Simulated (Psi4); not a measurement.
# B3LYP/6-31G(d) (Cartesian functions) run of BrCl (bromine chloride)

Aim: the vertical singlet–triplet gap of BrCl (bromine chloride) at B3LYP/6-31G* (Cartesian functions), from 2 runs. 

The calculation is run with Psi4 1.11.

2 further runs of the same task are left out: 2 set aside as unsound or not needed.

**What was measured.**

From NIST CCCBDB, for the gas: dipole moment 0.52 D.

The results are compared with them further down.

### Step 1. Starting point

BrCl has 2 atoms, charge 0, and is taken as a singlet. As SMILES, `ClBr`. Geometry: the measured bond length.

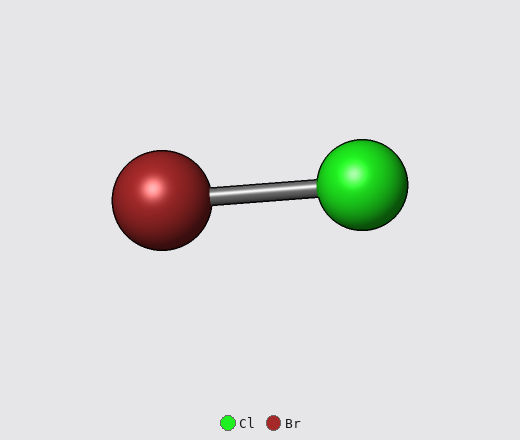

The structure, seen from a chosen angle (chlorine green, bromine red).

### Step 2. A single-point energy at B3LYP/6-31G(d) (Cartesian functions)

File input.dat:

```
memory 1600 mb

molecule m {
  0 1
  Cl
  Br 1 r2

  r2 = 2.136065
  symmetry c1
  no_reorient
  no_com
}

set basis 6-31G*
set puream false
set e_convergence 1e-09
set d_convergence 1e-08
set scf_type pk
set dft_radial_points 99
set dft_spherical_points 590

e_tot, wfn = energy("b3lyp", return_wfn=True)
oeprop(wfn, "LOWDIN_CHARGES", "MULLIKEN_CHARGES", "QUADRUPOLE", title="B3LYP")
```

Run with:

```console
psi4 -n 1 input.dat output.dat
```

output.dat:

```text
[...]
  Running in c1 symmetry.
[...]
  Nuclear repulsion =  147.402087646513593
[...]
  Multiplicity = 1
[...]
  Nalpha       = 26
  Nbeta        = 26
[...]
    Number of basis functions: 54
[...]
   @RKS iter   1: -3033.75722593692126   -1.24460e+00   2.95879e-02 DIIS/ADIIS
[...]
   @RKS iter  10: -3034.05251383816267   -2.72848e-12   1.63744e-09 DIIS
[...]
    Orbital Energies [Eh]
    ---------------------
    Doubly Occupied:
       1A   -482.913586     2A   -101.590379     3A    -62.571779
       4A    -56.394322     5A    -56.388448     6A    -56.388448
       7A     -9.506225     8A     -8.759036     9A     -7.272899
      10A     -7.258828    11A     -7.258828    12A     -6.594001
      13A     -6.573694    14A     -6.573694    15A     -2.686407
      16A     -2.680751    17A     -2.680751    18A     -2.664767
      19A     -2.664767    20A     -0.904272    21A     -0.754022
      22A     -0.455698    23A     -0.389730    24A     -0.389730
      25A     -0.296568    26A     -0.296568
[...]
  @RKS Final Energy: -3034.05251383816267
   => Energetics <=
    Nuclear Repulsion Energy =            147.4020876465135927
    One-Electron Energy =               -4509.4604152072306533
    Two-Electron Energy =                1424.1392664459858679
    DFT Exchange-Correlation Energy =     -96.1334527234315601
    Empirical Dispersion Energy =           0.0000000000000000
    VV10 Nonlocal Energy =                  0.0000000000000000
    Total Energy =                      -3034.0525138381626675
[...]
 Multipole Moments:
 ------------------------------------------------------------------------------------
     Multipole            Electronic (a.u.)      Nuclear  (a.u.)        Total (a.u.)
 ------------------------------------------------------------------------------------
 L = 1.  Multiply by 2.5417464519 to convert [e a0] to [Debye]
 Dipole X            :          0.0000000            0.0000000            0.0000000
 Dipole Y            :         -0.0000000            0.0000000           -0.0000000
 Dipole Z            :          4.3837891           -4.1717849            0.2120042
 Magnitude           :                                                    0.2120042
 L = 2.  Multiply by 1.3450342976 to convert [e a0^2] to [Debye ang]
 Quadrupole XX       :        -23.1742424            0.0000000          -23.1742424
 Quadrupole XY       :         -0.0000000            0.0000000           -0.0000000
[...]
  Mulliken Charges: (a.u.)
   Center  Symbol    Alpha    Beta     Spin     Total
       1    CL     8.52627  8.52627  0.00000 -0.05255
       2    BR    17.47373 17.47373  0.00000  0.05255
   Total alpha = 26.00000, Total beta = 26.00000, Total charge =  0.00000
  Lowdin Charges: (a.u.)
   Center  Symbol    Alpha    Beta     Spin     Total
       1    CL     8.52115  8.52115  0.00000 -0.04230
       2    BR    17.47885 17.47885  0.00000  0.04230
  Total alpha = 26.00000, Total beta = 26.00000, Total charge = -0.00000
[...]
```

Wall time 7.8 s (1 thread of AMD EPYC 7R43 (Zen 3), shared host); peak memory 0.35 GiB.

### Step 3. The triplet: energy and gradient at UB3LYP/6-31G(d) (Cartesian functions)

File run.py:

```python
import psi4

psi4.set_memory(1600000000)
psi4.set_num_threads(1)
psi4.set_output_file('psi4.out', False)

molecule = psi4.geometry("""
0 3
Cl     0.00000000     0.00000000     0.00000000
Br     0.00000000     0.00000000     4.03657783
units au
symmetry c1
no_reorient
no_com
""")

psi4.set_options({
    'basis': '6-31G*',
    'reference': 'uks',
    'puream': False,
    'e_convergence': 1e-09,
    'd_convergence': 1e-08,
    'scf_type': 'pk',
    'dft_radial_points': 99,
    'dft_spherical_points': 590,
    'maxiter': 100,
})

e_tot, wfn = psi4.gradient("B3LYP", return_wfn=True)
psi4.oeprop(wfn, "MAYER_INDICES", "DIPOLE", "LOWDIN_CHARGES", title="B3LYP")
print('gradient / Eh bohr^-1')
print(e_tot.np.round(6))
print(f'energy = {wfn.energy():.10f} Eh')
for k, v in sorted(psi4.core.scalar_variables().items()):
    print(f'{k:45s} {v:18.10f}')
```

Run with:

```console
python run.py
```

psi4.out:

```text
[...]
  Running in c1 symmetry.
[...]
  Nuclear repulsion =  147.402087872042841
[...]
  Multiplicity = 3
[...]
  Nalpha       = 27
  Nbeta        = 25
[...]
    Number of basis functions: 54
[...]
   @UKS iter   1: -3033.65186731624226   -1.13924e+00   2.98774e-02 DIIS/ADIIS
[...]
   @UKS iter  12: -3033.96218123123117    9.09495e-13   2.07751e-09 DIIS
[...]
   @S^2 Observed:                2.003190466E+00
[...]
    Orbital Energies [Eh]
    ---------------------
    Alpha Occupied:
       1A   -482.910313     2A   -101.576936     3A    -62.568793
       4A    -56.389762     5A    -56.389102     6A    -56.384936
       7A     -9.495786     8A     -8.758678     9A     -7.258613
      10A     -7.257720    11A     -7.246749    12A     -6.585533
      13A     -6.584713    14A     -6.571516    15A     -2.682544
      16A     -2.682073    17A     -2.672359    18A     -2.671761
      19A     -2.668842    20A     -0.915430    21A     -0.778180
      22A     -0.471428    23A     -0.420231    24A     -0.393339
      25A     -0.333407    26A     -0.303699    27A     -0.206377
    Alpha Virtual:
[...]
  @UKS Final Energy: -3033.96218123123117
   => Energetics <=
    Nuclear Repulsion Energy =            147.4020878720428414
    One-Electron Energy =               -4509.6119073213267257
    Two-Electron Energy =                1424.3983267038647682
    DFT Exchange-Correlation Energy =     -96.1506884858120117
    Empirical Dispersion Energy =           0.0000000000000000
    VV10 Nonlocal Energy =                  0.0000000000000000
    Total Energy =                      -3033.9621812312311704
[...]
  -Total Gradient:
     Atom            X                  Y                   Z
    ------   -----------------  -----------------  -----------------
       1        0.000000000000    -0.000000000000     0.120783170756
       2       -0.000000000001     0.000000000001    -0.120787493914
[...]
 Multipole Moments:
 ------------------------------------------------------------------------------------
     Multipole            Electronic (a.u.)      Nuclear  (a.u.)        Total (a.u.)
 ------------------------------------------------------------------------------------
 L = 1.  Multiply by 2.5417464519 to convert [e a0] to [Debye]
 Dipole X            :          0.0000000            0.0000000            0.0000000
 Dipole Y            :          0.0000000            0.0000000            0.0000000
 Dipole Z            :       -141.1001315          141.2802240            0.1800926
 Magnitude           :                                                    0.1800926
[...]
```

Standard output:

```text
gradient / Eh bohr^-1
[[ 0.       -0.        0.120783]
 [-0.        0.       -0.120787]]
energy = -3033.9621812312 Eh
CURRENT ENERGY                                  -3033.9621812312
CURRENT REFERENCE ENERGY                        -3033.9621812312
DD SOLVATION ENERGY                                 0.0000000000
DFT FUNCTIONAL TOTAL ENERGY                     -3033.9621812312
DFT TOTAL ENERGY                                -3033.9621812312
DFT VV10 ENERGY                                     0.0000000000
DFT XC ENERGY                                     -96.1506884858
GRID ELECTRONS ALPHA                               27.0000001261
GRID ELECTRONS BETA                                25.0000001394
GRID ELECTRONS TOTAL                               52.0000002655
NUCLEAR REPULSION ENERGY                          147.4020878720
ONE-ELECTRON ENERGY                             -4509.6119073213
PCM POLARIZATION ENERGY                             0.0000000000
PE ENERGY                                           0.0000000000
SCF ITERATION ENERGY                            -3033.9621812312
SCF ITERATIONS                                     12.0000000000
SCF TOTAL ENERGY                                -3033.9621812312
TWO-ELECTRON ENERGY                              1424.3983267039
XC GRID RADIAL POINTS                              99.0000000000
XC GRID SPHERICAL POINTS                          590.0000000000
XC GRID TOTAL POINTS                           105018.0000000000
```

It took 12 s on 1 thread of AMD EPYC 7R43 (Zen 3), shared host; peak memory 0.35 GiB.

### Step 4. What came out

Level: B3LYP/6-31G* (Cartesian functions).

| quantity | value |
| --- | --- |
| singlet: total energy | -3034.05251 Eh |
| singlet: dipole moment | 0.54 D |
| singlet: HOMO energy | -8.07 eV |
| singlet: LUMO energy | -3.67 eV |
| singlet: HOMO–LUMO gap | 4.40 eV |
| triplet: total energy | -3033.96218 Eh |
| triplet: dipole moment | 0.46 D |
| triplet: HOMO energy (highest over α and β) | -5.62 eV |
| triplet: ⟨S²⟩ | 2.003 |
| triplet: largest force on an atom | 6.211 eV/Å |
| vertical energy of the triplet above the singlet | 2.458 eV |

**Reading.** At this shape the triplet lies 2.46 eV (57 kcal/mol) above the singlet. At B3LYP/6-31G*: Experiment gives 0.52 D for the dipole moment (NIST CCCBDB), so the computed value is 0.02 D (4 %) too high.
